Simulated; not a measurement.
Geometry relaxation, with input and output: Zr₇Zn₃N₄ (part 1 of 3)

System: Zr₇Zn₃N₄ (interface cell, 14 atoms in the cell).
Method: DFT PBE, scalar-relativistic, plane waves, PAW, no spin polarisation.

The structure derives from an entry of the Crystallography Open Database. It belongs to a series of runs on one base structure; here: film shifted by (0.5, 0.5) in the plane.

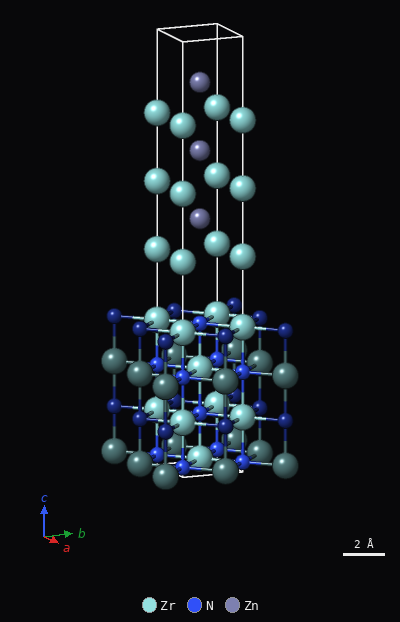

*The structure as given in the input (ball-and-stick view of the cell of the calculation, seen slightly off an axis; neighbours outside the cell are drawn fainter). An atom can appear more than once, as a periodic image.*

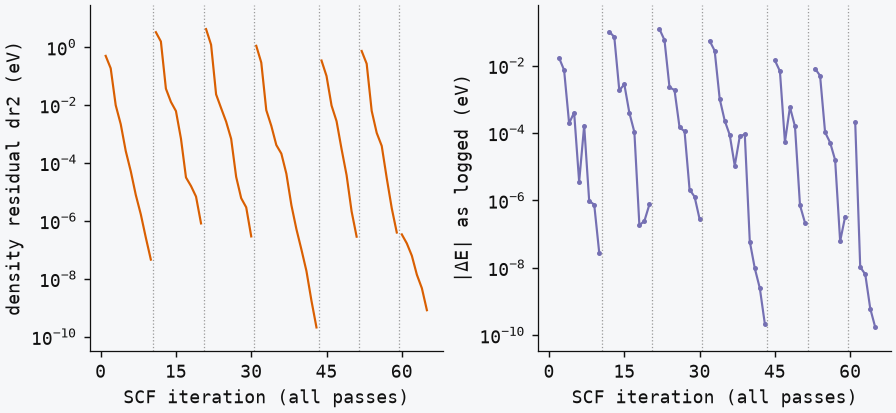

*Convergence of the self-consistent field: density residual dr2 and size of the energy change against the SCF iteration. The dotted lines part the SCF passes of the relaxation: geometry steps, rejected trials and re-solves on a re-selected basis.*

The 7 passes take 6 to 13 iterations each, 65 in all.

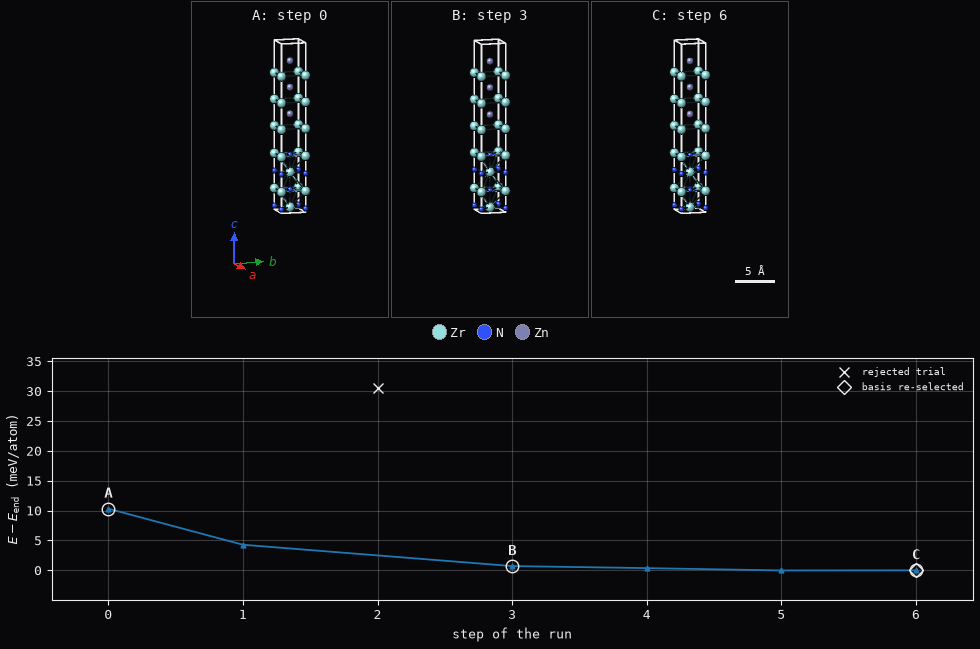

*Frames of the relaxation (ball-and-stick view of the cell of the calculation, seen slightly off an axis) above the curves, on which the letters mark them (the first geometry is step 0 here and step 1 in the log).*

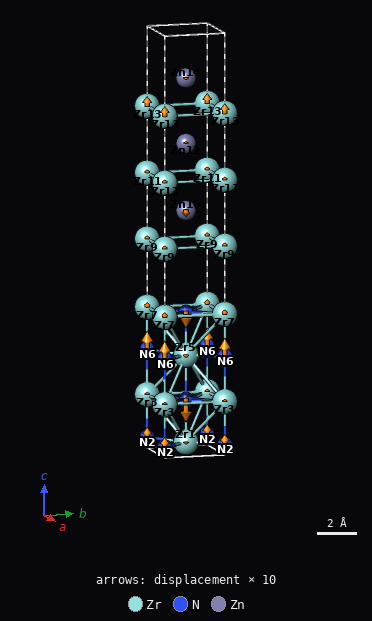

*Start (faint) and end (solid) with the displacements as orange arrows, magnified 10 times (ball-and-stick view of the cell of the calculation, seen slightly off an axis).*

Over 5 geometry steps the energy falls by 10.3 meV per atom. The largest force component goes from 0.84 to 0.018 eV/Å. Pressure: −3.73 GPa at the start and −3.30 GPa at the end. The line search rejected the trial step at point 2 (counted from 0) and went back. The largest move relative to the cell is that of N4, 0.13 Å. Largest moves by element: N 0.13 Å, Zr 0.06 Å, Zn 0.04 Å. The drawn cell changes as follows: a = b stay at 3.249 Å, c 22.222 → 22.201 Å (−0.1 %); the volume changes by −0.1 %. Among the contacts that change: Zr1–N4 2.297 → 2.180 Å, N4–Zr5 2.297 → 2.407 Å, Zr3–N6 2.297 → 2.389 Å, N6–Zr7 2.297 → 2.214 Å. Among the angles that change: Zr3–N4–Zr3 180.0° → 172.7°, Zr7–N8–Zr7 180.0° → 173.9°, Zr1–N2–Zr1 180.0° → 176.2°. A last SCF at the same geometry on a re-selected plane-wave basis shifts the energy by +0.0 meV per atom. (Atoms are counted from 1 in the order of the input.)

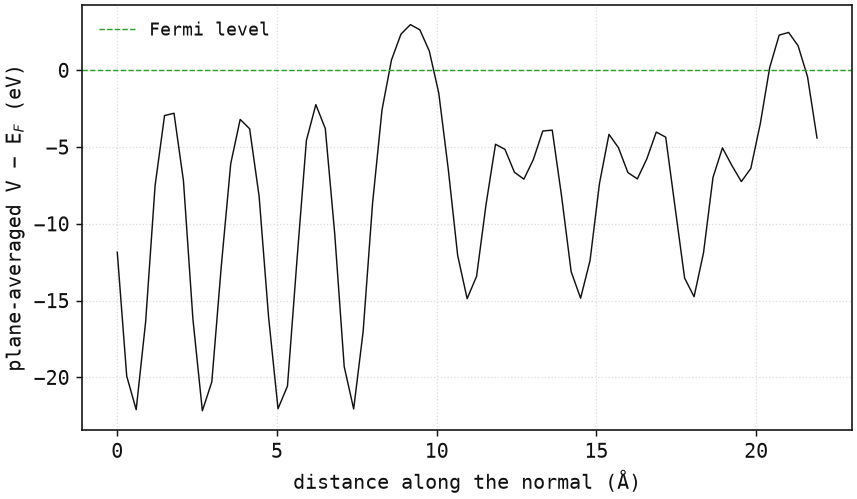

*Plane average of the electrostatic potential energy of an electron across the cell, from the Fermi level.*

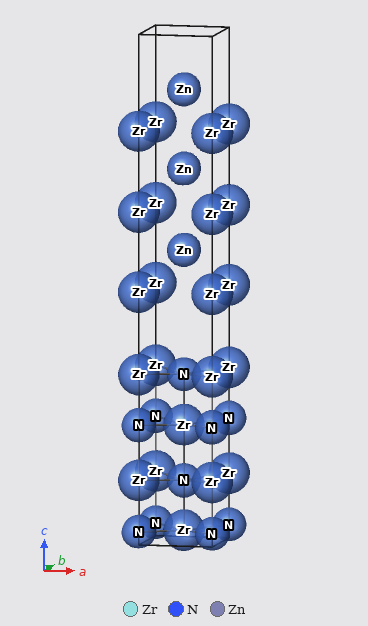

*Isosurface of the valence pseudo-density at 1 e/Å³ (blue), seen slightly off an axis. Sticks mark near contacts. The outline is the calculation cell.*

At this value the density breaks into separate islands; it holds about 65 % of the electrons treated as valence (semicore included). It is pinched off along the Zr–N (2.18 Å), Zr–Zn (2.84 Å), Zr–N (2.22 Å) and Zr–N (2.30 Å) contacts. On the grid the lowest density along these lines, outside the cores, is 0.6 e/Å³ (Zr–N, 2.18 Å), 0.21 e/Å³ (Zr–Zn, 2.84 Å), 0.55 e/Å³ (Zr–N, 2.22 Å) and 0.45 e/Å³ (Zr–N, 2.30 Å). The fields are those of the smooth PAW valence density.

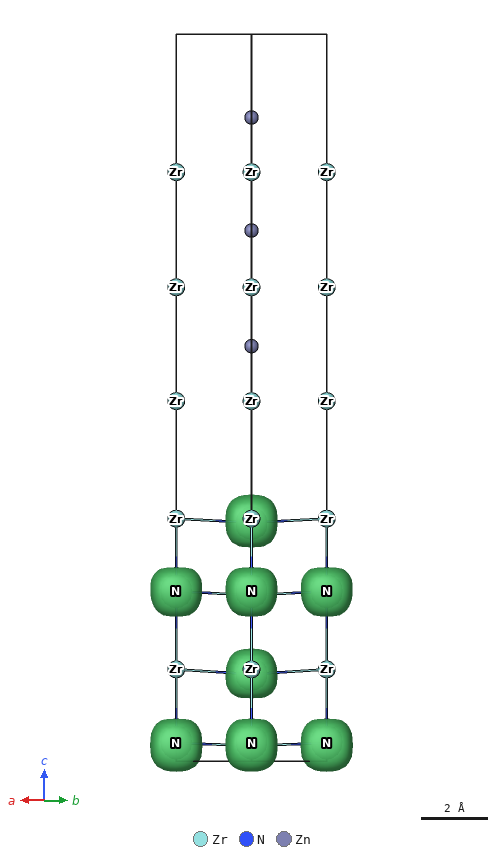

*Isosurface of the ELF at 0.75 (green), seen along [110]. Core shells and regions of very low density are left out. Sticks mark near contacts. The outline is the calculation cell.*

Along the contacts the grid gives the following. Zr–N (2.18 Å): the ELF peaks at about 0.80 in the valence shell of N, 0.6 Å from its nucleus, and drops to about 0.20 between the two atoms (a polar contact without a shared pair, in a metal). Zr–Zn (2.84 Å): the ELF is about 0.20 at the midpoint (no shared electron pair).

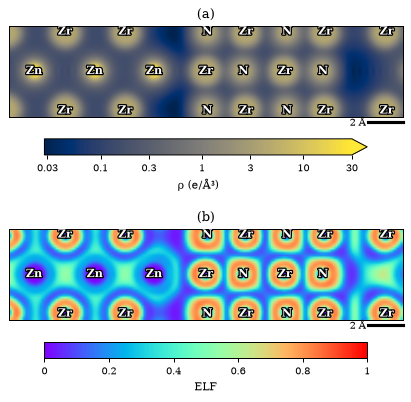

*(a) valence electron density; (b) ELF on the (11̄0) plane of the calculation cell.*

Zr–N (2.18 Å): the density is about 0.62 e/Å³ at the midpoint; the ELF peaks at about 0.80 in the valence shell of N, 0.6 Å from its nucleus, and drops to about 0.20 between the two atoms (no shared pair; the contact is polar). Zr–Zn (2.84 Å): ρ is about 0.21 e/Å³ halfway; the ELF is about 0.20 at the midpoint; no shared electron pair. Zr–N (2.22 Å): ρ is about 0.56 e/Å³ halfway; the ELF peaks at about 0.80 in the valence shell of N, 0.6 Å from its nucleus, and drops to about 0.20 between the two atoms; a polar contact without a shared pair, in a metal. Zr–N (2.30 Å): the density is about 0.46 e/Å³ at the midpoint; the ELF peaks at about 0.80 in the valence shell of N, 0.7 Å from its nucleus, and drops to about 0.15 between the two atoms; a polar contact without a shared pair, in a metal. Zr–N (2.39 Å): ρ is about 0.37 e/Å³ halfway; the ELF peaks at about 0.80 in the valence shell of N, 0.7 Å from its nucleus, and drops to about 0.10 between the two atoms (a polar contact without a shared pair, in a metal). Away from the nuclei the density in this plane falls to 0.03 e/Å³ at its lowest. The strong features right at Zr lie inside the PAW spheres (semicore, d or f shells) and say nothing about bonding.

The input and output of the run follow.

## The input
```yaml
crystal:
  lattice:
    - [3.2489094169, 0.0, 0.0]
    - [0.0, 3.2489094169, 0.0]
    - [0.0, 0.0, 22.2221094335]
  atoms:
    - { symbol: Zr, position: [-0.5, -0.5, 0.0225001142] }
    - { symbol: "N", position: [0.0, 0.0, 0.0225001142] }
    - { symbol: Zr, position: [-1.0, -1.0, 0.1258803035] }
    - { symbol: "N", position: [-0.5, -0.5, 0.1258803035] }
    - { symbol: Zr, position: [-1.5, -1.5, 0.2292604928] }
    - { symbol: "N", position: [-1.0, -1.0, 0.2292604928] }
    - { symbol: Zr, position: [-2.0, -2.0, 0.3326406821] }
    - { symbol: "N", position: [-1.5, -1.5, 0.3326406821] }
    - { symbol: Zr, position: [-1.0, -1.0, 0.4946415044] }
    - { symbol: Zn, position: [-1.5, -1.5, 0.5729430879] }
    - { symbol: Zr, position: [-1.0, -1.0, 0.6512446715] }
    - { symbol: Zn, position: [-1.5, -1.5, 0.729546255] }
    - { symbol: Zr, position: [-1.0, -1.0, 0.8078478386] }
    - { symbol: Zn, position: [-1.5, -1.5, 0.8861494222] }
basis:
  ecutwfc: 420
kpoints:
  mp_grid: { grid: [11, 11, 2] }
hamiltonian:
  xc: pbe
scf:
  occupations: { method: gaussian, width: 0.1 }
output:
  forces: true
  stress: true
  eigenvalues: true
  populations: true
  write_density: true
  write_potential: true
  elf: true
  volumetric_format: npy
relax:
  adjacent_minimum: "off"
  f_tol: 0.02
  max_steps: 70
  cell: { fix: [a, b, gamma, alpha, beta], stress_tol: 0.15 }
```

Launched with:
```bash
dft run input.yaml --threads 4 --pin off --max-ram 10240MiB --backend cpu --events-out ev --progress --plain --runs-dir out
```

## Output
```
Engine: dft, x86_64-unknown-linux-gnu
Pseudopotentials: kind: paw
Pseudopotential: Zr, paw, valence charge 12, recommended cutoff 420 eV (normal), Zr.paw
Pseudopotential: N, paw, valence charge 5, recommended cutoff 420 eV (normal), N.paw
Pseudopotential: Zn, paw, valence charge 12, recommended cutoff 420 eV (normal), Zn.paw
Functional definition: PBE
  parameter kappa = 0.804
  parameter beta = 0.06672455060314922
  exchange = pbe_x(kappa = kappa, mu = beta*pi^2/3)
  correlation = pbe_c(beta = beta)
Crystal: 14 atoms, lattice volume = 234.564 Å³
Basis set: ecut = 420 eV, 4635 PW (Γ), exchange–correlation on 48×48×300 points (8 copies of the dense FFT grid, shifted against one another)
Bands: 84, of which v1, the nominal top of the filled ones, is band 70 counted from 1 (69 counted from 0)
Symmetry: 8 space group operations
Space group: P4mm (ITA 99), of the structure as read, at distance tolerance 6.2e-5 Å
k-points: 42 of 242
Non-local potential: Zr, projectors of the file, l = 0: 3, l = 1: 2, l = 2: 2, l = 3: 2
Non-local potential: N, projectors of the file, l = 0: 2, l = 1: 2, l = 2: 1
Non-local potential: Zn, projectors of the file, l = 0: 2, l = 1: 2, l = 2: 3, l = 3: 1
PAW form: soft (Blöchl's): semilocal exchange-correlation on the pseudo side does not see the compensation charge
PAW one-centre angular grid: Zr, 590 points (default); XC on 64 Gauss nodes
PAW one-centre angular grid: N, 110 points (default); XC on 64 Gauss nodes
PAW one-centre angular grid: Zn, 590 points (default); XC on 64 Gauss nodes
Initial density: superposition of atomic densities (neutral atoms: chi_scale 0, normalization atom), corrected by the library's trained network
Initial wavefunctions: pseudopotential atomic-orbital guess
Functional: x = pbe(κ = 0.804, μ = 0.2195149727645171), c = pbe(β = 0.06672455060314922)
SCF iter   1: F=—  HF=-40792.094324 eV  |F-HF|=—  |Δ(HF+E_count)|=         —  Δρ=4.47e-3  dr2=4.94e-1  ethr=1.77e-3  ⟨swp⟩=7.6  Hψ=15405  notcnv=0
preconditioner: auto → Kerker (q_TF=auto, 2.503 Å⁻¹)  [metal: Δε(μ)=0.011 eV  Ē_g=7.278 eV  σ=0.100 eV  W_gap=0.06  n_scr=60 (ndim 8)  ℏωp=22.2 eV  f_vac=0.000  D(μ)=8.19/eV (n_scr^D=60)]
SCF iter   2: F=—  HF=-40792.077442 eV  |F-HF|=—  |Δ(HF+E_count)|=   1.69e-2  Δρ=2.46e-3  dr2=1.84e-1  ethr=3.53e-4  ⟨swp⟩=1.0  Hψ=4074  notcnv=0
SCF iter   3: F=—  HF=-40792.070118 eV  |F-HF|=—  |Δ(HF+E_count)|=   7.32e-3  Δρ=9.15e-4  dr2=9.72e-3  ethr=1.32e-4  ⟨swp⟩=1.2  Hψ=3314  notcnv=0
SCF iter   4: F=—  HF=-40792.069924 eV  |F-HF|=—  |Δ(HF+E_count)|=   1.94e-4  Δρ=7.39e-4  dr2=2.16e-3  ethr=6.94e-6  ⟨swp⟩=2.0  Hψ=4776  notcnv=0
SCF iter   5: F=—  HF=-40792.069523 eV  |F-HF|=—  |Δ(HF+E_count)|=   4.01e-4  Δρ=1.69e-4  dr2=2.55e-4  ethr=1.54e-6  ⟨swp⟩=2.0  Hψ=4021  notcnv=0
SCF iter   6: F=—  HF=-40792.069519 eV  |F-HF|=—  |Δ(HF+E_count)|=   3.54e-6  Δρ=7.50e-5  dr2=5.11e-5  ethr=1.82e-7  ⟨swp⟩=2.0  Hψ=4323  notcnv=0
SCF iter   7: F=—  HF=-40792.069684 eV  |F-HF|=—  |Δ(HF+E_count)|=   1.65e-4  Δρ=2.50e-5  dr2=7.78e-6  ethr=3.65e-8  ⟨swp⟩=2.0  Hψ=4103  notcnv=0
SCF iter   8: F=—  HF=-40792.069685 eV  |F-HF|=—  |Δ(HF+E_count)|=   9.50e-7  Δρ=3.04e-5  dr2=1.66e-6  ethr=5.56e-9  ⟨swp⟩=2.0  Hψ=4793  notcnv=0
SCF iter   9: F=—  HF=-40792.069684 eV  |F-HF|=—  |Δ(HF+E_count)|=   7.44e-7  Δρ=7.80e-6  dr2=2.60e-7  ethr=1.18e-9  ⟨swp⟩=2.0  Hψ=4826  notcnv=0
SCF iter  10: F=-40792.069684 eV  HF=-40792.069684 eV  |F-HF|=2.98e-8  |Δ(HF+E_count)|=   2.76e-8  Δρ=2.27e-6  dr2=4.53e-8  ethr=7.14e-11  ⟨swp⟩=15.0  Hψ=24367  notcnv=0
SCF 1 converged in 10 iterations: F = -40792.069684 eV  dr2 = 4.53e-8
  greatest PAW one-centre occupation: 0.996 electrons in one spin orbital (limit 2), on the Zr atom at site 8 (counted from 0), in its partial waves of l = 0
relax step   1: F+E_penalty+E_count = -40792.06968409 eV  Δ(F+E_penalty+E_count) = +0.000e0 eV  max|allowed force component| = 8.357e-1 eV/Å  Δτ_max = 0.0000 Å  P = -3.731 GPa  Ω = 234.564 Å³  fix = [a, b, alpha, beta, gamma]  reactions: a -5.357, b -5.357 GPa  (10 SCF iters, dr2 threshold 1.00e-7 eV, accepted)
Crystal: 14 atoms, lattice volume = 236.362 Å³
Basis set: ecut = 420 eV, 4667 PW (Γ), exchange–correlation on 48×48×300 points (8 copies of the dense FFT grid, shifted against one another)
Initial density: handed on by an earlier stage of this run
Initial wavefunctions: those handed on with the density
iter 1 solved again at ethr=2.49e-3 eV; its pass at ethr=3.10e-3 eV (dr2=3.49e0 eV) is discarded
```

Cost: the PBE cell relaxation behind this (14 atoms in its input) took 3.7 min on 4 threads of Intel Xeon Platinum 8259CL (Skylake/Cascade Lake), with a peak memory of 1.2 GiB. The host was shared, so the time is rough. The program was a development build.
